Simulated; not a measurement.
# C3H3FMgO2: single points with varied inputs

Aim: run C3H3FMgO2 under a spread of inputs, and see what each costs and gives.

Method: the settings change from run to run; program: unnamed code, Gaussian basis.

**1. The molecule**

The geometry comes from an earlier relaxation with PBE0-D4 in a triple-zeta def2 set; it is a stationary point, not always the lowest conformer.

SMILES `[F][Mg-]1[O]C=CC=[O+]1`, 10 atoms, charge 0, spin multiplicity 1.

Atoms are counted from 1 here; the program's logs count them from 0.

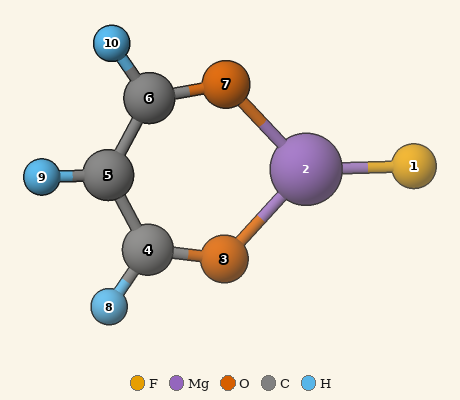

The geometry (fluorine amber, magnesium purple, oxygen orange, carbon grey, hydrogen blue); atoms are numbered from 1 in the order of the file.

As a file:

```xyz
10

F     1.6264   -3.3772    0.3018
Mg    0.8687   -1.7984    0.1610
O    -0.9762   -1.2181    0.1060
C    -1.3475   -0.0162   -0.0014
C    -0.5239    1.1041   -0.0994
C     0.8684    1.0391   -0.0904
O     1.5741   -0.0036    0.0037
H    -2.4317    0.1555   -0.0187
H    -0.9904    2.0762   -0.1867
H     1.4152    1.9874   -0.1730
```

**2. revPBE/aug-cc-pVDZ**

This run has atoms shaken by 0.03 Å, D3(BJ) with three-body dispersion.

File in.yaml:

```yaml
crystal:
  periodic: [false, false, false]
  atoms:
    - {symbol: F, position_ang: [1.626975, -3.403594, 0.308955]}
    - {symbol: Mg, position_ang: [0.867236, -1.765018, 0.205765]}
    - {symbol: O, position_ang: [-1.015179, -1.210276, 0.043464]}
    - {symbol: C, position_ang: [-1.355718, -0.024362, -0.011076]}
    - {symbol: C, position_ang: [-0.488843, 1.096292, -0.102887]}
    - {symbol: C, position_ang: [0.895138, 1.092243, -0.090967]}
    - {symbol: O, position_ang: [1.592832, 0.021277, 0.009666]}
    - {symbol: H, position_ang: [-2.422476, 0.169345, -0.032908]}
    - {symbol: H, position_ang: [-0.937173, 2.113726, -0.227602]}
    - {symbol: H, position_ang: [1.323396, 2.024839, -0.175292]}
basis:
  gaussian: {orbitals: aug-cc-pVDZ}
hamiltonian: {xc: {name: revPBE}, dispersion: d3bjatm}
```

Run with:

```console
dft run in.yaml --threads 4 --pin off --events-out ev --progress --plain --max-ram 11315MiB
```

The program printed:

```text
Functional definition: revPBE
  name "revPBE"
  cite "Zhang & Yang, Phys. Rev. Lett. 80, 890 (1998) doi:10.1103/PhysRevLett.80.890"
  cite "Perdew, Burke & Ernzerhof, Phys. Rev. Lett. 77, 3865 (1996) doi:10.1103/PhysRevLett.77.3865"
  parameter kappa = 1.245
  parameter beta = 0.06672455060314922
  exchange = pbe_x(kappa = kappa, mu = beta*pi^2/3)
  correlation = pbe_c(beta = beta)
1717 factors; their error is unknown
mean field evaluation 1: about -15401.4353 eV, gradient 8.4e1 eV
mean field evaluation 2: about -15338.0152 eV, gradient 2.0e2 eV
mean field evaluation 4: about -15415.6495 eV, gradient 1.3e1 eV
mean field evaluation 8: about -15416.0051 eV, gradient 3.1e-1 eV
mean field evaluation 16: about -15415.9349 eV, gradient 4.3e-4 eV
mean field -15415.93490323 eV, -566.5251583976 hartree, gradient 3.2e-5 eV, S^2 0.000000; 0 other end points of the search recorded, 0 dependent functions left out
reference -15415.93501349 eV, -566.5251624498 hartree; 29, 29 occupied and 163, 163 virtual orbitals, 1717 factors
Total energy: -15416.49472308 eV, -566.5457313978 hartree
```

Wall time 3 s (4 threads of Arm Neoverse V2, shared host).

**3. B3LYP/ANO-RCC-VTZP**

This run has charge +1, multiplicity 2.

File in.yaml:

```yaml
crystal:
  periodic: [false, false, false]
  atoms:
    - {symbol: F, position_ang: [1.626362, -3.377230, 0.301840]}
    - {symbol: Mg, position_ang: [0.868714, -1.798378, 0.160957]}
    - {symbol: O, position_ang: [-0.976226, -1.218087, 0.105965]}
    - {symbol: C, position_ang: [-1.347469, -0.016150, -0.001444]}
    - {symbol: C, position_ang: [-0.523936, 1.104133, -0.099416]}
    - {symbol: C, position_ang: [0.868374, 1.039052, -0.090351]}
    - {symbol: O, position_ang: [1.574100, -0.003587, 0.003738]}
    - {symbol: H, position_ang: [-2.431695, 0.155480, -0.018725]}
    - {symbol: H, position_ang: [-0.990359, 2.076237, -0.186746]}
    - {symbol: H, position_ang: [1.415235, 1.987428, -0.173020]}
basis:
  gaussian: {orbitals: ANO-RCC-VTZP}
total_charge: 1
magnetization: {spin_polarized: true, initial_magnetization: 1}
hamiltonian: {xc: {name: B3LYP}}
```

Same command.

The program printed:

```text
Functional definition: B3LYP
  name "B3LYP"
  cite "Stephens, Devlin, Chabalowski & Frisch, J. Phys. Chem. 98, 11623 (1994) doi:10.1021/j100096a001"
  cite "Becke, Phys. Rev. A 38, 3098 (1988) doi:10.1103/PhysRevA.38.3098"
  cite "Lee, Yang & Parr, Phys. Rev. B 37, 785 (1988) doi:10.1103/PhysRevB.37.785"
  cite "Vosko, Wilk & Nusair, Can. J. Phys. 58, 1200 (1980) doi:10.1139/p80-159"
  parameter a0 = 0.2
  parameter ax = 0.72
  parameter ac = 0.81
  exchange = (1 - a0 - ax)*slater_x + ax*b88_x + a0*exact_x
  correlation = (1 - ac)*vwn_rpa_c + ac*lyp_c
1797 factors; their error is unknown
mean field evaluation 1: about -15412.3162 eV, gradient 7.3e1 eV
mean field evaluation 2: about -15163.1021 eV, gradient 1.8e2 eV
mean field evaluation 4: about -15428.2897 eV, gradient 1.5e1 eV
mean field evaluation 8: about -15429.5818 eV, gradient 3.1e-1 eV
mean field evaluation 16: about -15429.5727 eV, gradient 9.4e-3 eV
mean field evaluation 32: about -15422.7986 eV, gradient 3.2e1 eV
mean field evaluation 64: about -15427.7101 eV, gradient 3.6e0 eV
mean field -15429.57266354 eV, -567.0263368450 hartree, gradient 5.6e-6 eV, S^2 0.767410; 9 other end points of the search recorded, 0 dependent functions left out
reference -15429.57302846 eV, -567.0263502556 hartree; 29, 28 occupied and 227, 228 virtual orbitals, 1797 factors
Total energy: -15429.57302846 eV, -567.0263502556 hartree
Relativity: scalar
```

Wall time 38 s (4 threads of Arm Neoverse V2, shared host); peak memory 1.4 GiB.

⟨S²⟩ 0.767.

**4. HF/cc-pVTZ**

Edit in.yaml of step 3 so:

```diff
@@ -14,5 +14,4 @@
 basis:
-  gaussian: {orbitals: ANO-RCC-VTZP}
-total_charge: 1
-magnetization: {spin_polarized: true, initial_magnetization: 1}
-hamiltonian: {xc: {name: B3LYP}}
+  gaussian: {orbitals: cc-pVTZ}
+hamiltonian: {xc: {name: HF}}
+output: {forces: true}
```

Launched as before.

The program printed:

```text
Functional definition: HF
  name "HF"
  cite "Fock, Z. Phys. 61, 126 (1930) doi:10.1007/BF01340294"
  parent pbe
  exchange = exact_x
  correlation = 0
1793 factors; their error is unknown
mean field evaluation 1: about -15352.6378 eV, gradient 5.4e1 eV
mean field evaluation 2: about -15356.2838 eV, gradient 3.6e1 eV
mean field evaluation 4: about -15358.1336 eV, gradient 1.7e0 eV
mean field evaluation 8: about -15358.1409 eV, gradient 5.7e-2 eV
mean field evaluation 16: about -15353.1166 eV, gradient 5.4e1 eV
mean field -15358.62095472 eV, -564.4189096389 hartree, gradient 1.1e-5 eV, S^2 0.000000; 0 other end points of the search recorded, 0 dependent functions left out
the calculation of the forces begins
reference -15358.62095472 eV, -564.4189096389 hartree; 29, 29 occupied and 227, 227 virtual orbitals, 1793 factors
Total energy: -15358.62095472 eV, -564.4189096389 hartree
Atom 0 at     1.626362    -3.377230     0.301840 Å, force    -0.099755     0.207728    -0.018471 eV/Å
Atom 1 at     0.868714    -1.798378     0.160957 Å, force     0.059218    -0.123264     0.010998 eV/Å
Atom 2 at    -0.976226    -1.218087     0.105965 Å, force    -0.254412     1.145271    -0.101686 eV/Å
Atom 3 at    -1.347469    -0.016150    -0.001444 Å, force     0.044809    -0.958226     0.083900 eV/Å
Atom 4 at    -0.523936     1.104133    -0.099416 Å, force    -0.172376     0.359306    -0.031226 eV/Å
Atom 5 at     0.868374     1.039052    -0.090351 Å, force     0.720314    -0.636293     0.058082 eV/Å
Atom 6 at     1.574100    -0.003587     0.003738 Å, force    -0.734753     0.916434    -0.082966 eV/Å
Atom 7 at    -2.431695     0.155480    -0.018725 Å, force     0.509072    -0.083217     0.008330 eV/Å
Atom 8 at    -0.990359     2.076237    -0.186746 Å, force     0.182636    -0.380694     0.034459 eV/Å
Atom 9 at     1.415235     1.987428    -0.173020 Å, force    -0.254754    -0.447044     0.038580 eV/Å
Dipole moment:    -0.525866     1.095857    -0.097912 e Å
```

Run time: 4.2 s. Hardware: 4 threads of Arm Neoverse V2, shared host; peak memory 0.84 GiB.

Largest force 1.178 eV/Å, dipole 5.86 D.

**5. wB97X-V/ANO-RCC-VTZP**

Options: relativity set to scalar.

Edit in.yaml of step 4 so:

```diff
@@ -14,4 +14,3 @@
 basis:
-  gaussian: {orbitals: cc-pVTZ}
-hamiltonian: {xc: {name: HF}}
-output: {forces: true}
+  gaussian: {orbitals: ANO-RCC-VTZP}
+hamiltonian: {xc: {name: wB97X-V}, pseudopotentials: {relativity: scalar}}
```

The command is unchanged.

The program printed:

```text
Functional definition: wB97X-V
  name "wB97X-V"
  cite "Mardirossian & Head-Gordon, Phys. Chem. Chem. Phys. 16, 9904 (2014) doi:10.1039/C3CP54374A"
  cite "Becke, J. Chem. Phys. 107, 8554 (1997) doi:10.1063/1.475007"
  cite "Vydrov & Van Voorhis, J. Chem. Phys. 133, 244103 (2010) doi:10.1063/1.3521275"
  parameter omega = 0.3/bohr
  parameter cx = 0.167
  parameter cx1 = 0.603
  parameter cx2 = 1.194
  parameter css0 = 0.556
  parameter css1 = -0.257
  parameter cos0 = 1.219
  parameter cos1 = -1.850
  parameter b = 6.0
  parameter c = 0.01
  exchange = spin_sum(e_x_unif_sr(omega)*poly(b97_u_x, 1 - cx, cx1, cx2)) + cx*exact_x_sr(omega) + exact_x_lr(omega)
  correlation = spin_sum(e_c_pw_same_spin*poly(b97_u_same, css0, css1))
      + integral(e_c_pw_opposite_spin*poly(b97_u_opposite, cos0, cos1)) + vv10(b, c)
1797 factors; their error is unknown
416 factors; integrals over basis functions are off by at most 2.7e-5 eV
mean field evaluation 1: about -15426.8461 eV, gradient 6.8e1 eV
mean field evaluation 2: about -15425.3920 eV, gradient 8.0e1 eV
mean field evaluation 4: about -15434.4278 eV, gradient 2.3e0 eV
mean field evaluation 8: about -15434.4442 eV, gradient 6.7e-2 eV
mean field evaluation 16: about -15434.4321 eV, gradient 4.7e-5 eV
mean field -15434.43209057 eV, -567.2049174944 hartree, gradient 2.3e-5 eV, S^2 0.000000; 0 other end points of the search recorded, 0 dependent functions left out
reference -15434.43208633 eV, -567.2049173388 hartree; 29, 29 occupied and 227, 227 virtual orbitals, 1797 factors
Total energy: -15434.43208633 eV, -567.2049173388 hartree
Relativity: scalar
```

Wall time 18 s (4 threads of Arm Neoverse V2, shared host); peak memory 0.98 GiB.

**6. PBE0-DH/cc-pVTZ**

Set apart from the defaults: unrestricted orbitals.

Edit in.yaml of step 5 so:

```diff
@@ -14,3 +14,5 @@
 basis:
-  gaussian: {orbitals: ANO-RCC-VTZP}
-hamiltonian: {xc: {name: wB97X-V}, pseudopotentials: {relativity: scalar}}
+  gaussian: {orbitals: cc-pVTZ}
+magnetization: {spin_polarized: true, initial_magnetization: 0}
+hamiltonian: {xc: {name: PBE0-DH}}
+output: {forces: true}
```

Same command.

The program printed:

```text
Functional definition: PBE0-DH
  name "PBE0-DH"
  cite "Brémond & Adamo, J. Chem. Phys. 135, 024106 (2011) doi:10.1063/1.3604569"
  cite "Perdew, Burke & Ernzerhof, Phys. Rev. Lett. 77, 3865 (1996) doi:10.1103/PhysRevLett.77.3865"
  parameter a = 1/2
  parameter c = 1/8
  exchange = (1 - a)*pbe_x + a*exact_x
  correlation = (1 - c)*pbe_c + c*(mp2_os + mp2_ss)
1513 factors; integrals over basis functions are off by at most 1.1e-3 eV
mean field evaluation 1: about -15396.3341 eV, gradient 4.6e1 eV
mean field evaluation 2: about -15396.5467 eV, gradient 4.6e1 eV
mean field evaluation 4: about -15403.2655 eV, gradient 5.7e0 eV
mean field evaluation 8: about -15403.4033 eV, gradient 7.1e-1 eV
mean field evaluation 16: about -15403.4048 eV, gradient 1.5e-4 eV
mean field -15403.40483710 eV, -566.0646869607 hartree, gradient 2.4e-6 eV, S^2 0.000000; 0 other end points of the search recorded, 0 dependent functions left out
7 core orbitals not correlated: weight in the atoms' cores, before any rotation towards them, 1.000 or more for the frozen orbitals, at most 0.000 for the correlated occupied ones
reference -15403.40487263 eV, -566.0646882662 hartree; 22, 22 occupied and 227, 227 virtual orbitals, 1513 factors
second order -41.41051038 eV of doubles, -0.00000000 eV of singles
the calculation of the forces begins
Total energy: -15408.58118642 eV, -566.2549142896 hartree
Atom 0 at     1.626362    -3.377230     0.301840 Å, force    -0.034532     0.071826    -0.006345 eV/Å
Atom 1 at     0.868714    -1.798378     0.160957 Å, force     0.010482    -0.021730     0.001894 eV/Å
Atom 2 at    -0.976226    -1.218087     0.105965 Å, force    -0.048803     0.233301    -0.020344 eV/Å
Atom 3 at    -1.347469    -0.016150    -0.001444 Å, force     0.031980    -0.107410     0.008385 eV/Å
Atom 4 at    -0.523936     1.104133    -0.099416 Å, force    -0.024063     0.050251    -0.003542 eV/Å
Atom 5 at     0.868374     1.039052    -0.090351 Å, force     0.063718    -0.092016     0.008116 eV/Å
Atom 6 at     1.574100    -0.003587     0.003738 Å, force    -0.151487     0.184276    -0.016626 eV/Å
Atom 7 at    -2.431695     0.155480    -0.018725 Å, force     0.173521    -0.023434     0.002425 eV/Å
Atom 8 at    -0.990359     2.076237    -0.186746 Å, force     0.069898    -0.145723     0.013329 eV/Å
Atom 9 at     1.415235     1.987428    -0.173020 Å, force    -0.090714    -0.149341     0.012708 eV/Å
Dipole moment:    -0.470736     0.980963    -0.087649 e Å
```

Wall time 40 s (4 threads of Arm Neoverse V2, shared host); peak memory 1.4 GiB.

Largest force 0.239 eV/Å, dipole 5.24 D, ⟨S²⟩ 0.000.

(Continued in part 2 of 2.)
